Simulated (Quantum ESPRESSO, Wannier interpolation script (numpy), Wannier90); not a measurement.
# Turning the moments of MnPt, part 2 of 2

Aim: see how the Hall vector of MnPt follows the direction of the moments.

Quantum ESPRESSO and Wannier90; PBE, plane waves, spinors with spin–orbit coupling; Wannier interpolation.

So far. Step 6 (Interpolation on dense meshes): On the meshes from coarse to fine the spin Hall component z:xy at 300 K reads 491, 511 and 514 (hbar/e) S/cm. The last step changes it by under 1 %, so at the Fermi energy the sum has settled for this model. Step 7 (SCF on spinors, Quantum ESPRESSO): The run ends ferromagnetic, in the typed pattern.

## (9) Berry-phase sums

Level of this step: Wannier interpolation of PBE plane-wave DFT on spinors with spin-orbit coupling, PseudoDojo norm-conserving fully relativistic potentials; rigid bands, intrinsic parts; majority spin along the axis (Wannier interpolation script (numpy)).

The same sums are made on Wannier90's model.

File berry.in:

```
seed = w
model = wannier90
reduce_mesh = true
fermi_energy = 19.53559
temperature = 300
threads = 4
electrons = 17
moments = 3.817 0.000 0.000  0.371 0.000 0.000
meshes = 25 25 20  60 60 48  90 90 72
outer_window = 10.04 63.24
frozen_window = 10.04 22.54
broadening = 0.2
plane = -0.5 -0.0 -0.5  1 0 0  0 0 1
plane_points = 61
node_window = 0.2
node_mesh = 14
```

Command:

```bash
> python berry.py berry.in
```

Output:

```text
Wannier interpolation of Berry-phase quantities

 bands 74, functions 36, k-points 100 (5 5 4), neighbours 6
 states in the outer window: 67 to 73; frozen: 20 to 24
 subspace: Omega_I = 25.0340 A^2 [...]; least singular value of the projections 1.64e-01; [...]; share on the trial orbitals 0.9911
 total spread 31.1818 A^2
   n      centre (A)                     spread (A^2)
   1   -0.0300    0.6281   -0.0160     0.8928
   2    0.6325   -0.0090   -0.0038     0.8954
   3   -0.0061    0.0140    0.6290     0.9343
   4    0.0014   -0.0043    0.6281     0.9334
   5    0.6383    0.0196    0.0032     0.8995
   6   -0.6371   -0.0020    0.0011     0.9010
[...]
sums are averaged over 8 operations of the point group (4 with time reversal)
 Fermi level of the model for 17 electrons at 300 K: 19.5798 eV (+44 meV from the typed one)
 model ready after 20 s

 anomalous Hall conductivity at the Fermi level (S/cm)
   mesh            T = 0: yz          zx          xy    |  T: yz          zx          xy       seconds   points summed
   25   25   20       -673.8         0.0         0.0  |      -791.7         0.0         0.0       9.4     12500
   60   60   48       -856.1         0.0         0.0  |      -855.2         0.0         0.0      20.5     34300
   90   90   72       -892.6         0.0         0.0  |      -857.5         0.0         0.0      60.7    100000
 mesh 25 25 20: spin Hall z:xy x:yz y:zx      92.3     422.8    -132.5; orbital    -174.3     177.3     719.2; Nernst  -2.761   0.000   0.000
 mesh 60 60 48: spin Hall z:xy x:yz y:zx     165.4     365.2     106.3; orbital    -170.9     138.2     732.5; Nernst  -2.381   0.000   0.000
 mesh 90 90 72: spin Hall z:xy x:yz y:zx     131.1     368.6      99.9; orbital    -159.5     150.7     733.0; Nernst  -2.552   0.000   0.000
 largest part removed by the averaging on the shifted mesh 25 25 20 (noise of model and mesh): ahc 41, shc 22, ohc 17

 at the Fermi level, T = 300 K: states below 17.000, density of states 1.181 /eV a cell
 anomalous Nernst conductivity yz zx xy (A/(m K)):    -2.552     0.000     0.000
 plasma energies xx yy zz (eV):    5.004    5.087    6.580
 spin moment of the model (muB):    4.238    0.000    0.000
 orbital moment about the atoms (muB):   0.0929   0.0000   0.0000
 spin Hall conductivity ((hbar/e) S/cm); rows current, columns field
   x         0.0        0.0        0.0
             0.0        0.0      368.6
             0.0     -667.7        0.0
   y         0.0        0.0    -1162.7
             0.0        0.0        0.0
            99.9        0.0        0.0
   z         0.0      131.1        0.0
          -527.5        0.0        0.0
             0.0        0.0        0.0
 orbital (atom-centred) Hall conductivity ((hbar/e) S/cm); rows current, columns field
   x         0.0        0.0        0.0
             0.0        0.0      150.7
             0.0     -903.7        0.0
   y         0.0        0.0     -334.9
             0.0        0.0        0.0
           733.0        0.0        0.0
   z         0.0     -159.5        0.0
          -204.5        0.0        0.0
             0.0        0.0        0.0
[...]
curvature map on 61 x 61 points: largest |Omega| x y z (A^2)      242.0    45609.5      443.8

 touching points of neighbouring bands within 0.2 eV: 18 found (4 s; the search isn't exhaustive)
    k (fractional)              lower band  E-EF (eV)  Chern number
  -0.0429   0.4990  -0.2293       17       0.032 line or unresolved
  -0.4882   0.4452   0.3636       16      -0.006 line or unresolved
  -0.0451  -0.4950   0.2352       17       0.039 line or unresolved
   0.4932  -0.4580   0.3604       16       0.033 line or unresolved
   0.0228   0.0000  -0.0002       16      -0.097 line or unresolved
  -0.0070  -0.4705   0.1213       17      -0.087 line or unresolved
   0.0555   0.4776  -0.2879       17       0.039 line or unresolved
   0.0606  -0.4766   0.2756       17       0.057 line or unresolved
  -0.4346  -0.4622  -0.0001       14      -0.006       -1
  -0.4976   0.4531   0.0079       14       0.114 line or unresolved
  -0.4748   0.4997   0.2275       15       0.109       +1
   0.4987   0.4513  -0.0221       14       0.096 line or unresolved
   0.4018   0.3885   0.0527       16      -0.028       -1
   0.0437   0.4879   0.3065       17       0.022 line or unresolved
  -0.0012   0.4565   0.0287       17      -0.121 line or unresolved
  -0.0541   0.4995   0.4993       17       0.036       +1
   0.0551  -0.4783  -0.2857       17       0.039 line or unresolved
  -0.0372  -0.4973  -0.3647       17      -0.002 line or unresolved

 done after 119 s
```

The job ended after 2 min (4 threads of Intel Xeon 6975P-C (Granite Rapids), shared host; peak memory 0.45 GiB; 7 min of CPU time).

Counting electrons on the dense mesh moves the Fermi energy by +44 meV from the typed one; the mesh and smearing of the self-consistent run and the miss of the model all enter. All sums of the script use the moved value.

The model follows the run's bands within 1.5 eV of the Fermi energy to 15 meV r.m.s. and 111 meV at worst, inside the 50 and 400 meV that were set as limits.

On the meshes from coarse to fine the Hall conductivity along the spin axis at 300 K reads -792, -855 and -857 S/cm. The last step changes it by under 1 %, so at the Fermi energy the sum has settled for this model.

On the meshes from coarse to fine the spin Hall component x:yz at 300 K reads 423, 365 and 369 (hbar/e) S/cm. The last step changes it by under 1 %.

T = 300 K, mesh [90, 90, 72]. Table of anomalous Hall conductivity, yz by shift of the Fermi energy, zero at the neutral filling:

```
shift of the Fermi energy (eV)  anomalous Hall conductivity, yz (S/cm)
                          -1.4                                     523
                          -1.2                                    -607
                          -1.0                                   -1474
                          -0.8                                   -1309
                          -0.6                                   -1548
                          -0.4                                   -1688
                          -0.2                                   -1392
                           0.0                                    -857
                           0.2                                    -332
                           0.4                                    -147
                           0.6                                    -189
                           0.8                                    -254
                           1.0                                    -416
                           1.2                                    -480
                           1.4                                    -706
```

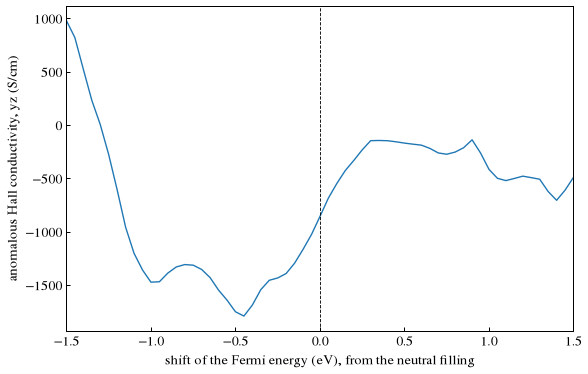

Anomalous Hall conductivity, yz against shift of the Fermi energy.

T = 300 K, mesh [90, 90, 72]. Spin Hall conductivity, x:yz against shift of the Fermi energy, zero at the neutral filling:

| shift of the Fermi energy (eV) | spin Hall conductivity, x:yz ((hbar/e) S/cm) |
| --- | --- |
| -1.4 | 55.8 |
| -1.2 | 332 |
| -1.0 | 966 |
| -0.8 | 998 |
| -0.6 | 943 |
| -0.4 | 823 |
| -0.2 | 606 |
| 0.0 | 369 |
| 0.2 | 233 |
| 0.4 | 223 |
| 0.6 | 189 |
| 0.8 | 121 |
| 1.0 | 144 |
| 1.2 | 209 |
| 1.4 | 264 |

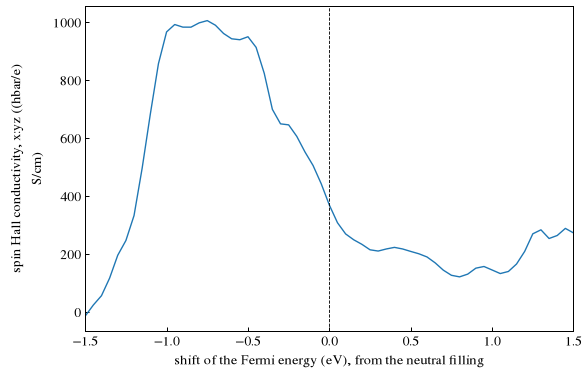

Spin Hall conductivity, x:yz, plotted against shift of the Fermi energy.

## (10) The runs together

```
                          run  Hall conductivity along the spin axis (S/cm)  miss along the path near the Fermi energy, r.m.s. (eV)  Hall vector (S/cm)
spin along (0.00, 0.00, 1.00)                                          -562                                                  0.0136        (0, 0, -562)
spin along (1.00, 0.00, 0.00)                                          -857                                                  0.0148        (-857, 0, 0)
```

## (11) Outcome

| Quantity | Value |
| --- | --- |
| Hall conductivity along the spin axis, spin along (0.00, 0.00, 1.00) | -562 S/cm |
| Hall conductivity along the spin axis, spin along (1.00, 0.00, 0.00) | -857 S/cm |

What this shows: The part along the spin axis is -562 and -857 S/cm for the axes in turn, a spread of 34 % of the largest, against a last mesh step of up to 5.0 S/cm. The free energy is lowest for spin along (0.00, 0.00, 1.00), by 3.8 meV a cell; on these meshes that difference is a rough guide at best. Only the intrinsic part is computed; wherever there are carriers, scattering adds side-jump and skew parts of either sign. The typed magnetic state was kept; it was not shown to be the lowest, and a real sample may order otherwise.

[Logs and program files are shortened in this print: banners, set-up blocks, solver, clock and traceback lines can be left out without a mark of their own.]

[Logs are printed without paths, hosts, clocks, repeated set-up lines and the standing remarks that a program may print on its own settings, such as how far it seeks lower states.]

[Hosts, paths, dates, database ids (printed as entryN), source tags and the programs' standing remarks are cut or masked in the printed files.]

[Where a cell is said to come from a database of computed structures, the database is the Materials Project.]

[Lattice constants of own cells that a recipe calls measured were typed without a cited source.]

[This study's Quantum ESPRESSO runs used version 7.5.]
